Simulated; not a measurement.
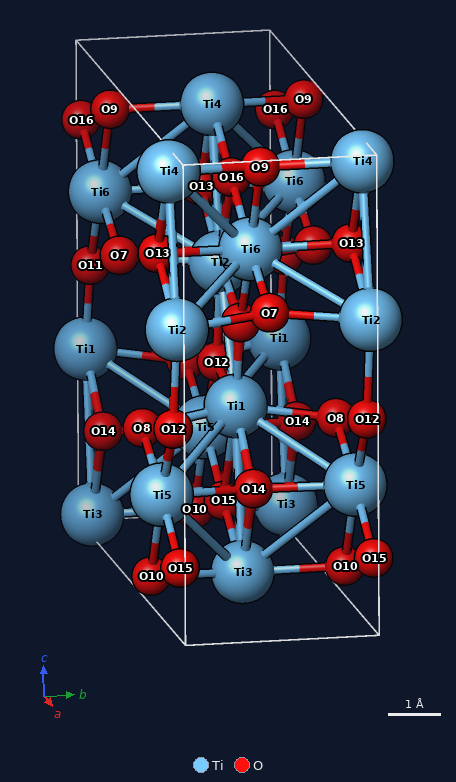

Fig. 1: The structure as given in the input (ball-and-stick view of the cell 2 times as large as that of the calculation, set on its symmetry axes, seen slightly off an axis; atoms are numbered from 1 in the order of the input). An atom can appear more than once, as a periodic image.

Geometry relaxation of Ti3O5 (part 1 of 3)

System: Ti3O5 (Cm, 16 atoms in the cell).
Method: DFT PBE+U, scalar-relativistic, plane waves, PAW, Ueff = 3 eV on Ti d, spin-polarised.

The structure derives from a Materials Project entry. Figures and captions count atoms from 1; the log counts them from 0 in places.

The input
```yaml
crystal:
  lattice:
    - [5.0575227364, -1.9373077298, -0.0102455125]
    - [5.0575227364, 1.9373077298, -0.0102455125]
    - [-0.2147089846, 0.0, 9.6453914812]
  atoms:
    - { symbol: Ti, position: [0.9262913777, 0.9262913777, 0.6228299509], spin: 0.11 }
    - { symbol: Ti, position: [0.0655880346, 0.0655880346, 0.359864082], spin: 0.71 }
    - { symbol: Ti, position: [0.870586292, 0.870586292, 0.9536009637], spin: 0.72 }
    - { symbol: Ti, position: [0.1358456953, 0.1358456953, 0.0485829057], spin: -0.69 }
    - { symbol: Ti, position: [0.2170900721, 0.2170900721, 0.7426111723], spin: 0.39 }
    - { symbol: Ti, position: [0.7811231354, 0.7811231354, 0.2581459423], spin: 0.38 }
    - { symbol: O, position: [0.6029535017, 0.6029535017, 0.3445730022] }
    - { symbol: O, position: [0.3954070186, 0.3954070186, 0.6497320256] }
    - { symbol: O, position: [0.6838364137, 0.6838364137, 0.0615997529] }
    - { symbol: O, position: [0.3205177879, 0.3205177879, 0.9391014697] }
    - { symbol: O, position: [0.8784201566, 0.8784201566, 0.4364976517] }
    - { symbol: O, position: [0.1060634715, 0.1060634715, 0.5770439262] }
    - { symbol: O, position: [0.2458060049, 0.2458060049, 0.2473039638] }
    - { symbol: O, position: [0.765728587, 0.765728587, 0.7531564556] }
    - { symbol: O, position: [0.0474574288, 0.0474574288, 0.8511238604] }
    - { symbol: O, position: [0.957285022, 0.957285022, 0.1542328749] }
basis:
  ecutwfc: 420
  ecutrho_ratio: 4
kpoints:
  mp_grid: { grid: [6, 6, 2] }
hamiltonian:
  xc: pbe
  hubbard:
    sites:
      - { species: Ti, l: d, u_eff: 3.0, starting_ns: start.occupation_matrices }
    ns_hold: { iters: 6 }
scf:
  occupations: { method: gaussian, width: 0.05 }
  lower_state_search: "off"
output:
  forces: true
  stress: true
  eigenvalues: true
  populations: true
magnetization:
  spin_polarized: true
relax:
  f_tol: 0.01
  max_steps: 40
  cell: { stress_tol: 0.1, fix: [volume] }
```

Run on 8 threads of Arm Neoverse N1, 98 GiB of memory available, shared host.

Run as:
```bash
dft run input.yaml --threads 8 --pin off --max-ram 22528MiB --backend cpu --events-out ev --progress --plain --runs-dir out
```

What the program printed
```
Ti: projections on atomic orbitals take those of the free atom [Ne] 3s2 3p6 3d2 4s2, of charge +0.00 (hamiltonian.pseudopotentials.projection_atoms); the dataset's partial waves leave at most 4.1e-7 of an orbital's norm unspanned inside its sphere
O: projections on atomic orbitals take those of the free atom [He] 2s2 2p4, of charge +0.00 (hamiltonian.pseudopotentials.projection_atoms); the dataset's partial waves leave at most 1.9e-8 of an orbital's norm unspanned inside its sphere
hamiltonian.hubbard.sites[].starting_ns: atoms 0, 1, 2, 3, 4, 5 take their starting occupation matrices from start.occupation_matrices, whose run converged (SHA-256 )
Engine: dft, aarch64-unknown-linux-gnu
Pseudopotentials: kind: paw
Pseudopotential: Ti, paw, valence charge 12, recommended cutoff 420 eV (normal), Ti.paw
Pseudopotential: O, paw, valence charge 6, recommended cutoff 420 eV (normal), O.paw
Functional definition: PBE
  parameter kappa = 0.804
  parameter beta = 0.06672455060314922
  exchange = pbe_x(kappa = kappa, mu = beta*pi^2/3)
  correlation = pbe_c(beta = beta)
Crystal: 16 atoms, lattice volume = 189.002 Å³
Basis set: ecut = 420 eV, 3681 PW (Γ), exchange–correlation on 80×80×144 points (8 copies of the dense FFT grid, shifted against one another)
Bands: 84, of which v1, the nominal top of the filled ones, is band 66 counted from 1 (65 counted from 0)
Symmetry: 2 space group operations
Space group: Cm (ITA 8), of the structure as read, at distance tolerance 5.7e-5 Å
Magnetic group: BNS 8.32 (UNI 39), of the structure as read, at distance tolerance 5.7e-5 Å
k-points: 26 of 72 (time reversal used)
Non-local potential: Ti, projectors of the file, l = 0: 3, l = 1: 2, l = 2: 3, l = 3: 1
Non-local potential: O, projectors of the file, l = 0: 2, l = 1: 2, l = 2: 1
PAW form: soft (Blöchl's): semilocal exchange-correlation on the pseudo side does not see the compensation charge
PAW one-centre angular grid: Ti, 590 points (default); XC on 64 Gauss nodes
PAW one-centre angular grid: O, 110 points (default); XC on 64 Gauss nodes
Initial density: superposition of atomic densities (chi_scale 0.1, normalization cell, long waves kept (reshape's long-wave potential 0.44 eV rms))
Starting moments: Σ|m| = 3 μB on 6 of 16 sites
Initial wavefunctions: pseudopotential atomic-orbital guess
Functional: x = pbe(κ = 0.804, μ = 0.2195149727645171), c = pbe(β = 0.06672455060314922)
SCF iter   1: F=—  HF=-20681.272819 eV  |F-HF|=—  |Δ(HF+E_count)|=         —  Δρ=4.24e-2 (↑4.24e-2 ↓3.72e-2)  dr2=1.37e1  dr2_m=6.61e-1  M=1.572 μB ∫|m|=3.771 μB  β_m=0.30  ethr=3.10e-3  ⟨swp⟩=5.2  Hψ=16551  notcnv=0  defer=3
preconditioner: auto → Kerker (q_TF=auto, 2.570 Å⁻¹)  [metal: Δε(μ)=0.004 eV  Ē_g=9.953 eV  σ=0.050 eV  W_gap=0.05  n_scr=56 (ndim 8)  ℏωp=24.8 eV  f_vac=0.003  D(μ)=5.43/eV (n_scr^D=36)]
spin=Collinear: Kerker preconditioning applied to the charge; magnetization (m = ρ↑ − ρ↓) channel mixes plain (no charge-response kernel on spin).
SCF iter   2: F=—  HF=-20680.682586 eV  |F-HF|=—  |Δ(HF+E_count)|=   5.90e-1  Δρ=3.08e-2 (↑3.08e-2 ↓2.50e-2)  dr2=5.65e0  dr2_m=3.86e-1  M=2.000 μB ∫|m|=3.952 μB  β_m=0.30  ethr=3.10e-3  ⟨swp⟩=2.0  Hψ=5421  notcnv=0  defer=577
preconditioner: auto → Resta (q_TF=auto, 2.570 Å⁻¹)  ε∞=7.2  [insulator: Δε(μ)=0.228 eV  Ē_g=9.909 eV  σ=0.050 eV  W_gap=1.00  n_scr=56 (ndim 8)  ℏωp=24.8 eV  f_vac=0.003  D(μ)=0.01/eV (n_scr^D=0)  ε∞_Penn≈7.2]
spin=Collinear: Resta preconditioning applied to the charge; magnetization (m = ρ↑ − ρ↓) channel mixes plain (no charge-response kernel on spin).
SCF iter   3: F=—  HF=-20680.291123 eV  |F-HF|=—  |Δ(HF+E_count)|=   3.91e-1  Δρ=1.79e-2 (↑1.79e-2 ↓1.56e-2)  dr2=2.21e0  dr2_m=1.93e-1  M=2.000 μB ∫|m|=3.985 μB  β_m=1.00  ethr=3.10e-3  ⟨swp⟩=3.5  Hψ=10361  notcnv=0  defer=601
SCF iter   4: F=—  HF=-20680.223936 eV  |F-HF|=—  |Δ(HF+E_count)|=   6.72e-2  Δρ=7.11e-3 (↑7.11e-3 ↓6.53e-3)  dr2=5.72e-1  dr2_m=4.36e-3  M=2.000 μB ∫|m|=4.101 μB  β_m=0.30  ethr=1.67e-3  ⟨swp⟩=3.3  Hψ=8187  notcnv=0  defer=607
SCF iter   5: F=—  HF=-20680.195431 eV  |F-HF|=—  |Δ(HF+E_count)|=   2.85e-2  Δρ=4.48e-3 (↑4.48e-3 ↓4.44e-3)  dr2=1.41e-1  dr2_m=3.09e-3  M=2.000 μB ∫|m|=4.105 μB  β_m=0.30  ethr=4.33e-4  ⟨swp⟩=3.5  Hψ=7210  notcnv=0  defer=561
SCF iter   6: F=—  HF=-20680.228203 eV  |F-HF|=—  |Δ(HF+E_count)|=   3.28e-2  Δρ=2.57e-3 (↑2.50e-3 ↓2.57e-3)  dr2=2.72e-2  dr2_m=2.32e-3  M=2.000 μB ∫|m|=4.126 μB  β_m=0.30  ethr=1.07e-4  ⟨swp⟩=3.0  Hψ=7730  notcnv=0  defer=563
SCF iter   7: F=—  HF=-20680.250329 eV  |F-HF|=—  |Δ(HF+E_count)|=   2.21e-2  Δρ=1.55e-3 (↑1.47e-3 ↓1.55e-3)  dr2=7.74e-3  dr2_m=1.56e-3  M=2.000 μB ∫|m|=4.138 μB  β_m=0.30  ethr=2.06e-5  ⟨swp⟩=2.3  Hψ=5852  notcnv=0  defer=564
Mixer restart at iter 7: flushing history
SCF iter   8: F=—  HF=-20680.261238 eV  |F-HF|=—  |Δ(HF+E_count)|=         —  Δρ=9.60e-4 (↑9.60e-4 ↓9.29e-4)  dr2=1.77e-3  dr2_m=9.94e-4  M=2.000 μB ∫|m|=4.144 μB  β_m=0.30  ethr=5.86e-6  ⟨swp⟩=2.1  Hψ=6633  notcnv=0  defer=564
SCF iter   9: F=—  HF=-20680.264855 eV  |F-HF|=—  |Δ(HF+E_count)|=   3.62e-3  Δρ=7.24e-4 (↑7.24e-4 ↓6.94e-4)  dr2=1.02e-3  dr2_m=5.75e-4  M=2.000 μB ∫|m|=4.149 μB  β_m=0.30  ethr=1.34e-6  ⟨swp⟩=2.3  Hψ=6853  notcnv=0  defer=564
SCF iter  10: F=—  HF=-20680.267591 eV  |F-HF|=—  |Δ(HF+E_count)|=   2.74e-3  Δρ=4.75e-4 (↑4.75e-4 ↓4.41e-4)  dr2=2.38e-4  dr2_m=3.25e-4  M=2.000 μB ∫|m|=4.153 μB  β_m=0.30  ethr=7.75e-7  ⟨swp⟩=2.0  Hψ=7032  notcnv=0  defer=564
Mixer restart at iter 10: flushing history
spin-set hold released at iteration 10 (site moments contracting): the magnetisation degrees of freedom join the quasi-Newton model from the next iteration; the mixer history was flushed
SCF iter  11: F=—  HF=-20680.268521 eV  |F-HF|=—  |Δ(HF+E_count)|=   9.30e-4  Δρ=3.64e-4 (↑3.64e-4 ↓3.44e-4)  dr2=1.60e-4  dr2_m=1.94e-4  M=2.000 μB ∫|m|=4.157 μB  β_m=0.65  ethr=1.80e-7  ⟨swp⟩=2.5  Hψ=6677  notcnv=0  defer=564
SCF iter  12: F=—  HF=-20680.269698 eV  |F-HF|=—  |Δ(HF+E_count)|=   1.18e-3  Δρ=8.91e-5 (↑8.91e-5 ↓5.65e-5)  dr2=3.96e-5  dr2_m=3.80e-6  M=2.000 μB ∫|m|=4.170 μB  β_m=0.71  ethr=1.21e-7  ⟨swp⟩=2.0  Hψ=7213  notcnv=0  defer=564
SCF iter  13: F=—  HF=-20680.269654 eV  |F-HF|=—  |Δ(HF+E_count)|=   4.34e-5  Δρ=5.42e-5 (↑3.77e-5 ↓5.42e-5)  dr2=1.71e-5  dr2_m=7.38e-7  M=2.000 μB ∫|m|=4.171 μB  β_m=0.78  ethr=3.00e-8  ⟨swp⟩=2.0  Hψ=6251  notcnv=0  defer=568
SCF iter  14: F=—  HF=-20680.269666 eV  |F-HF|=—  |Δ(HF+E_count)|=   1.11e-5  Δρ=4.19e-5 (↑4.19e-5 ↓2.24e-5)  dr2=1.05e-5  dr2_m=3.91e-7  M=2.000 μB ∫|m|=4.172 μB  β_m=0.68  ethr=1.29e-8  ⟨swp⟩=2.0  Hψ=6963  notcnv=0  defer=568
SCF iter  15: F=—  HF=-20680.269668 eV  |F-HF|=—  |Δ(HF+E_count)|=   2.09e-6  Δρ=1.10e-5 (↑1.10e-5 ↓7.69e-6)  dr2=8.19e-7  dr2_m=5.12e-8  M=2.000 μB ∫|m|=4.173 μB  β_m=0.83  ethr=7.96e-9  ⟨swp⟩=2.0  Hψ=6920  notcnv=0  defer=568
SCF iter  16: F=—  HF=-20680.269669 eV  |F-HF|=—  |Δ(HF+E_count)|=   1.02e-6  Δρ=9.60e-6 (↑9.60e-6 ↓4.65e-6)  dr2=2.84e-7  dr2_m=3.74e-8  M=2.000 μB ∫|m|=4.173 μB  β_m=0.92  ethr=6.21e-10  ⟨swp⟩=2.0  Hψ=6556  notcnv=0  defer=568
SCF iter  17: F=—  HF=-20680.269669 eV  |F-HF|=—  |Δ(HF+E_count)|=   2.20e-7  Δρ=6.18e-6 (↑6.18e-6 ↓4.05e-6)  dr2=1.23e-7  dr2_m=1.28e-8  M=2.000 μB ∫|m|=4.173 μB  β_m=0.96  ethr=7.58e-11  ⟨swp⟩=12.1  Hψ=19835  notcnv=0
SCF iter  18: F=-20680.269669 eV  HF=-20680.269669 eV  |F-HF|=2.44e-8  |Δ(HF+E_count)|=   1.10e-7  Δρ=4.57e-6 (↑4.57e-6 ↓2.87e-6)  dr2=6.48e-8  dr2_m=6.09e-9  M=2.000 μB ∫|m|=4.173 μB  ethr=7.58e-11  ⟨swp⟩=4.4  Hψ=14127  notcnv=0
SCF 1 converged in 18 iterations: F = -20680.269669 eV  dr2 = 6.48e-8
  greatest PAW one-centre occupation: 0.999 electrons in one spin orbital (limit 2), on the Ti atom at site 0 (counted from 0), in its partial waves of l = 0
relax step   1: F+E_penalty+E_count = -20680.26966903 eV  Δ(F+E_penalty+E_count) = +0.000e0 eV  max|allowed force component| = 4.855e-2 eV/Å  Δτ_max = 0.0000 Å  P = -0.424 GPa  Ω = 189.002 Å³  fix = [volume]  reactions: volume -0.424 GPa  (18 SCF iters, dr2 threshold 1.00e-7 eV, accepted)
Initial density: handed on by an earlier stage of this run
Starting moments: Σ|m| = 3 μB on 6 of 16 sites; this step starts from the density that it was given
Initial wavefunctions: those handed on with the density
iter 1 solved again at ethr=2.53e-7 eV; its pass at ethr=3.10e-3 eV (dr2=3.34e-4 eV) is discarded
SCF iter   1: F=—  HF=-20680.270787 eV  |F-HF|=—  |Δ(HF+E_count)|=         —  Δρ=4.15e-4 (↑4.15e-4 ↓3.10e-4)  dr2=3.12e-4  dr2_m=6.53e-5  M=2.000 μB ∫|m|=4.175 μB  β_m=0.30  ethr=2.53e-7  ⟨swp⟩=2.3  Hψ=18931  notcnv=0
preconditioner: auto → Resta (q_TF=auto, 2.570 Å⁻¹)  ε∞=7.0  [insulator: Δε(μ)=0.197 eV  Ē_g=10.092 eV  σ=0.050 eV  W_gap=0.99  n_scr=56 (ndim 8)  ℏωp=24.8 eV  f_vac=0.090  D(μ)=0.03/eV (n_scr^D=0)  ε∞_Penn≈7.0]
spin=Collinear: Resta preconditioning applied to the charge; magnetization (m = ρ↑ − ρ↓) channel mixes plain (no charge-response kernel on spin).
SCF iter   2: F=—  HF=-20680.270883 eV  |F-HF|=—  |Δ(HF+E_count)|=   9.58e-5  Δρ=2.91e-4 (↑2.91e-4 ↓2.17e-4)  dr2=1.45e-4  dr2_m=3.39e-5  M=2.000 μB ∫|m|=4.175 μB  β_m=0.59  ethr=2.37e-7  ⟨swp⟩=1.0  Hψ=4368  notcnv=0
SCF iter   3: F=—  HF=-20680.270871 eV  |F-HF|=—  |Δ(HF+E_count)|=   1.22e-5  Δρ=8.55e-5 (↑8.55e-5 ↓7.23e-5)  dr2=3.60e-5  dr2_m=1.15e-6  M=2.000 μB ∫|m|=4.175 μB  β_m=0.55  ethr=1.10e-7  ⟨swp⟩=2.0  Hψ=6730  notcnv=0
SCF iter   4: F=—  HF=-20680.270868 eV  |F-HF|=—  |Δ(HF+E_count)|=   2.33e-6  Δρ=1.78e-5 (↑1.78e-5 ↓1.78e-5)  dr2=2.80e-6  dr2_m=2.95e-8  M=2.000 μB ∫|m|=4.175 μB  β_m=0.67  ethr=2.72e-8  ⟨swp⟩=2.0  Hψ=6083  notcnv=0
SCF iter   5: F=—  HF=-20680.270869 eV  |F-HF|=—  |Δ(HF+E_count)|=   4.22e-7  Δρ=1.45e-5 (↑1.45e-5 ↓1.21e-5)  dr2=1.33e-6  dr2_m=2.01e-8  M=2.000 μB ∫|m|=4.175 μB  β_m=0.63  ethr=2.12e-9  ⟨swp⟩=2.0  Hψ=6302  notcnv=0
SCF iter   6: F=—  HF=-20680.270869 eV  |F-HF|=—  |Δ(HF+E_count)|=   2.27e-8  Δρ=6.39e-6 (↑6.39e-6 ↓4.48e-6)  dr2=2.13e-7  dr2_m=1.04e-8  M=2.000 μB ∫|m|=4.175 μB  β_m=0.68  ethr=1.01e-9  ⟨swp⟩=2.0  Hψ=6172  notcnv=0
SCF iter   7: F=—  HF=-20680.270869 eV  |F-HF|=—  |Δ(HF+E_count)|=   6.45e-8  Δρ=2.96e-6 (↑2.96e-6 ↓2.30e-6)  dr2=6.82e-8  dr2_m=8.44e-10  M=2.000 μB ∫|m|=4.175 μB  β_m=0.68  ethr=1.12e-10  ⟨swp⟩=6.1  Hψ=14366  notcnv=0
Mixer restart at iter 7: flushing history
SCF iter   8: F=—  HF=-20680.270869 eV  |F-HF|=—  |Δ(HF+E_count)|=         —  Δρ=3.73e-6 (↑3.73e-6 ↓2.38e-6)  dr2=9.46e-8  dr2_m=1.91e-9  M=2.000 μB ∫|m|=4.175 μB  β_m=0.68  ethr=5.17e-11  ⟨swp⟩=1.8  Hψ=4435  notcnv=0
SCF iter   9: F=—  HF=-20680.270881 eV  |F-HF|=—  |Δ(HF+E_count)|=   1.15e-5  Δρ=1.77e-5 (↑1.77e-5 ↓7.05e-6)  dr2=4.33e-7  dr2_m=1.73e-7  M=2.000 μB ∫|m|=4.175 μB  β_m=0.84  ethr=5.17e-11  ⟨swp⟩=5.4  Hψ=15714  notcnv=0
SCF iter  10: F=—  HF=-20680.270886 eV  |F-HF|=—  |Δ(HF+E_count)|=   4.74e-6  Δρ=1.68e-5 (↑1.68e-5 ↓9.37e-6)  dr2=5.66e-7  dr2_m=1.21e-7  M=2.000 μB ∫|m|=4.175 μB  β_m=0.92  ethr=5.17e-11  ⟨swp⟩=3.2  Hψ=9452  notcnv=0
SCF iter  11: F=—  HF=-20680.270887 eV  |F-HF|=—  |Δ(HF+E_count)|=   1.06e-6  Δρ=1.54e-5 (↑1.54e-5 ↓8.90e-6)  dr2=7.56e-7  dr2_m=6.70e-8  M=2.000 μB ∫|m|=4.175 μB  β_m=0.96  ethr=5.17e-11  ⟨swp⟩=3.0  Hψ=9423  notcnv=0
SCF iter  12: F=—  HF=-20680.270887 eV  |F-HF|=—  |Δ(HF+E_count)|=   6.02e-7  Δρ=8.99e-6 (↑8.99e-6 ↓5.30e-6)  dr2=2.46e-7  dr2_m=2.43e-8  M=2.000 μB ∫|m|=4.174 μB  β_m=0.97  ethr=5.17e-11  ⟨swp⟩=3.1  Hψ=9296  notcnv=0
iter 13 did not close the SCF: its close was put off for a magnetic moment that had not settled (scf_convergence_deferred on its scf_iter line)
SCF iter  13: F=-20680.270887 eV  HF=-20680.270887 eV  |F-HF|=8.03e-8  |Δ(HF+E_count)|=   2.61e-7  Δρ=6.16e-6 (↑6.16e-6 ↓3.76e-6)  dr2=1.36e-7  dr2_m=9.66e-9  M=2.000 μB ∫|m|=4.174 μB  β_m=0.97  ethr=5.17e-11  ⟨swp⟩=5.0  Hψ=15190  notcnv=0
SCF iter  14: F=-20680.270888 eV  HF=-20680.270888 eV  |F-HF|=5.70e-8  |Δ(HF+E_count)|=   8.96e-8  Δρ=4.22e-6 (↑4.22e-6 ↓2.53e-6)  dr2=7.87e-8  dr2_m=3.63e-9  M=2.000 μB ∫|m|=4.174 μB  ethr=5.17e-11  ⟨swp⟩=2.0  Hψ=13983  notcnv=0
SCF 2 converged in 14 iterations: F = -20680.270888 eV  dr2 = 7.87e-8
relax step   2: F+E_penalty+E_count = -20680.27088751 eV  Δ(F+E_penalty+E_count) = -1.218e-3 eV  max|allowed force component| = 3.898e-2 eV/Å  Δτ_max = 0.0061 Å  P = -0.247 GPa  Ω = 189.002 Å³  energy of the carried Pulay correction = +6.642e-14 eV  fix = [volume]  reactions: volume -0.247 GPa  (14 SCF iters, dr2 threshold 1.47e-7 eV, accepted)
[... from here on the SCF iterations and repeated set-up lines of each step are left out, up to the last step ...]
SCF 3 converged in 15 iterations: F = -20680.271567 eV  dr2 = 2.49e-8
relax step   3: F+E_penalty+E_count = -20680.27156707 eV  Δ(F+E_penalty+E_count) = -6.796e-4 eV  max|allowed force component| = 2.760e-2 eV/Å  Δτ_max = 0.0080 Å  P = -0.050 GPa  Ω = 189.002 Å³  energy of the carried Pulay correction = +2.497e-16 eV  fix = [volume]  reactions: volume -0.050 GPa  (15 SCF iters, dr2 threshold 9.50e-8 eV, accepted)
SCF 4 converged in 14 iterations: F = -20680.271652 eV  dr2 = 3.58e-8
```

Cost: the PBE+U fixed-volume relaxation behind this (16 atoms in its input) took 5.5 min on 8 threads of Arm Neoverse N1. The machine was shared with other jobs. The program was a development build.
